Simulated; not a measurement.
## Electronic structure of C in real space

```cif
data_structure
_symmetry_space_group_name_H-M 'P 1'
_symmetry_Int_Tables_number 1
_cell_length_a 2.4949
_cell_length_b 2.4949
_cell_length_c 32.3163
_cell_angle_alpha 90.000
_cell_angle_beta 90.000
_cell_angle_gamma 120.000
_cell_volume 174.20
loop_
_atom_site_label
_atom_site_type_symbol
_atom_site_fract_x
_atom_site_fract_y
_atom_site_fract_z
_atom_site_occupancy
C1 C 0.66667 0.33333 0.61492 1
C2 C 0.66667 0.33333 0.11492 1
C3 C 0.66667 0.33333 0.38508 1
C4 C 0.66667 0.33333 0.88508 1
C5 C 0.00000 0.00000 0.25000 1
C6 C 0.33333 0.66667 0.88508 1
C7 C 0.00000 0.00000 0.75000 1
C8 C 0.66667 0.33333 0.25000 1
C9 C 0.33333 0.66667 0.38508 1
C10 C 0.33333 0.66667 0.75000 1
C11 C 0.33333 0.66667 0.11492 1
C12 C 0.33333 0.66667 0.61492 1
```

Space group P6₃/mmc; a point of a scan over the structure, not its minimum; a structure from a database of computed crystals, not necessarily the ambient phase; changed on purpose from its base cell (shift of C2 along [0 0 1], its symmetry partners moved alike: +0.000 A in the relaxed cell; volume per atom at fixed shape 14.5170); computed pressure about −6 GPa in this cell; PAW files of the earlier set (soft_1).

Theory: DFT PBE, scalar-relativistic, plane waves, PAW.

Core electrons are frozen (PAW), and the valence fields are smoothed inside the atomic spheres.

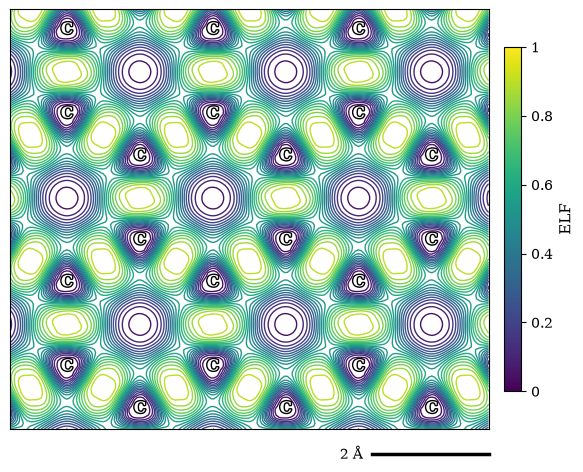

Figure 1. ELF on the (001) plane of the conventional cell.

**Read the bonding off the picture.**

The plane passes through C nuclei. C–C (1.44 Å): the ELF peaks at about 0.95 between the atoms.

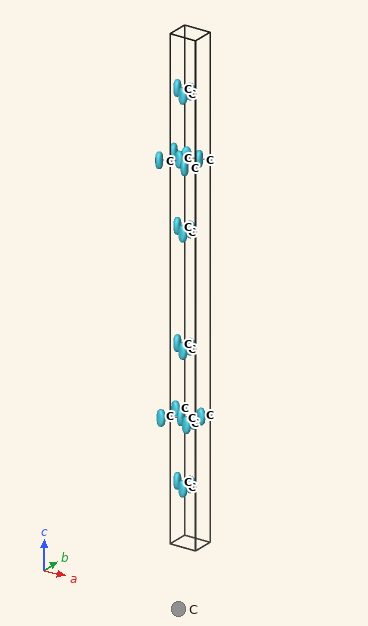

Figure 2. Isosurface of the ELF at 0.85 (cyan), seen slightly off an axis. Only the valence region is drawn (cores and ρ < 0.01 e/Å³ removed). Sticks mark near contacts.

**Describe the localisation domains.**

The ELF exceeds this value in 18 regions between bonded C–C atoms, counted in one cell of 12 atoms. Any copies at cell faces, edges or corners count once.

**Metal or insulator at this level of theory?**

It is metallic or semimetallic at this level of theory: no gap opens.

The PBE single point behind this (12 atoms in its input) took 13 s of wall time on 4 threads of Arm Neoverse V2, with a peak memory of 0.89 GiB. Launch command: `dft run input.yaml --threads 4 --pin off --max-ram 8192MiB --backend cpu --events-out ev --progress --plain --runs-dir out`. The host was shared, and the program was a development build.
